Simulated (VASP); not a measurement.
# Neighbours in VS, shell by shell

VS (space group P6₃/mmc, No. 194); a = 3.120 Å and c = 6.064 Å. The picture shows the structure after relaxing cell and atoms with PBEsol in VASP.

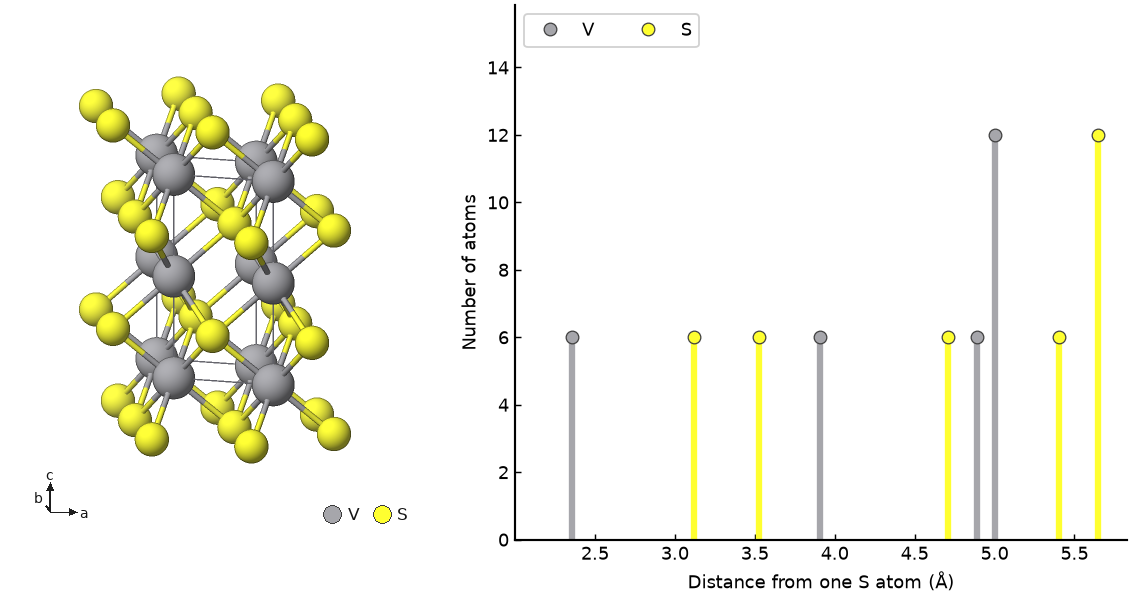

Counting outward from one S, the atoms come in shells: 6 V at 2.35 Å, 6 S at 3.12 Å, 6 S at 3.53 Å and 6 V at 3.91 Å. A pair distribution function has its peaks at these distances, each broadened by the atoms' motion. The nearest other S atoms lie 3.12 Å away, 1.33 times as far as the first shell.

```
distance (Å)  element  atoms
       2.354        V      6
       3.120        S      6
       3.527        S      6
       3.909        V      6
       4.709        S      6
       4.892        V      6
       5.001        V     12
       5.404        S      6
       5.649        S     12
```

The run (VASP, cell relaxation, PBEsol, spin-polarised, VS, 4 atoms, k-mesh 16×16×8, cutoff 520 eV) took 20 min on 4 MPI ranks of Intel Xeon Platinum 8375C at 2.90GHz (Ice Lake), shared host.
